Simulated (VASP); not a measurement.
# Hf: density of states

Hafnium (Hf), hexagonal, space group P6₃/mmc (No. 194), with a = 3.117 Å and c = 4.958 Å. Computed with LDA in VASP (12 × 12 × 7 k-points). The cell was relaxed with LDA. Zero is the Fermi level.

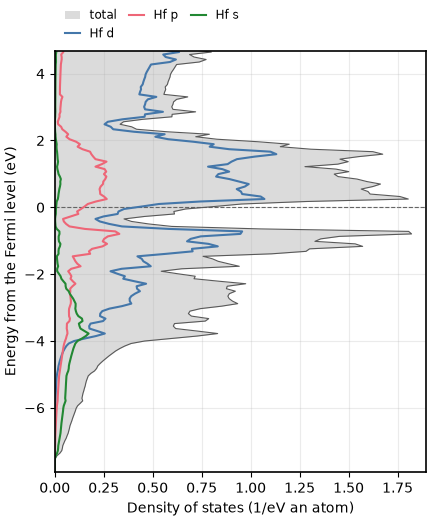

At the Fermi level there are 0.76 states per eV and atom; within 0.3 eV of it the states are mostly Hf d (about 55 %), then Hf p (15 %). Free of electron–phonon enhancement, the electronic heat capacity that goes with it has γ = 1.8 mJ/(mol K²). The filled states reach without a break from zero down to about −7.4 eV and hold 4 electrons an atom; taken together they are mainly Hf d (about 40 %). The run's other 6 electrons an atom lie deeper. Shares are parts of the total, and like the curves by orbital they count only what lies inside spheres round the atoms. Spin–orbit coupling is left out; with Hf in the crystal it would split and shift some of these bands.

Run time: 21 s on 2 MPI ranks of AMD EPYC 7R43 (Zen 3), shared host (VASP, SCF and DOS, LDA, Hf, 2 atoms, k-mesh 12×12×7, cutoff 400 eV).
